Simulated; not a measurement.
# HfSi₂: what Al Kα photoemission sees of the valence band

HfSi₂ (space group Cmcm, No. 63), a = 3.672 Å, b = 14.570 Å and c = 3.641 Å. Calculated with the PBEsol functional (a plane-wave cutoff of 420 eV and 10 × 10 × 10 k-points); the density of states was taken on 16 × 16 × 16 k-points. Each shell's density of states is weighted with its atomic cross section and its angular factor (unpolarised light, analyser at 60°) and broadened (Gaussian of 0.15 eV, Lorentzian of 0.2 eV growing by 0.08 eV per eV of depth).

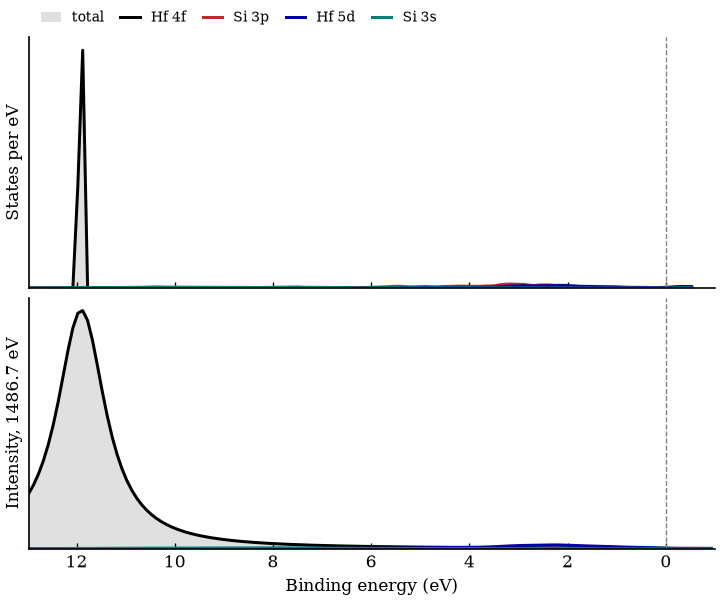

Of the filled states in the plot 54 % are Hf 4f, but they give 95 % of the intensity that these states yield at 1486.7 eV, since their cross section per electron is the larger one. In the plot the spectrum has its maximum at 11.9 eV (Hf 4f, 100 %).

Kohn–Sham levels stand in for ionisation energies here, which is an approximation. PBEsol puts filled localised shells such as Hf 4f too close to the Fermi level. Spin–orbit coupling is left out; it splits the Hf 4f level in two, over 1 eV apart. PBEsol also puts this level too high.

The run (SCF, bands and DOS, PBEsol, HfSi2, 6 atoms, k-mesh 10×10×10, cutoff 420 eV, dense mesh 16×16×16) took 1.8 min on 2 threads of Arm Neoverse V1, shared host.
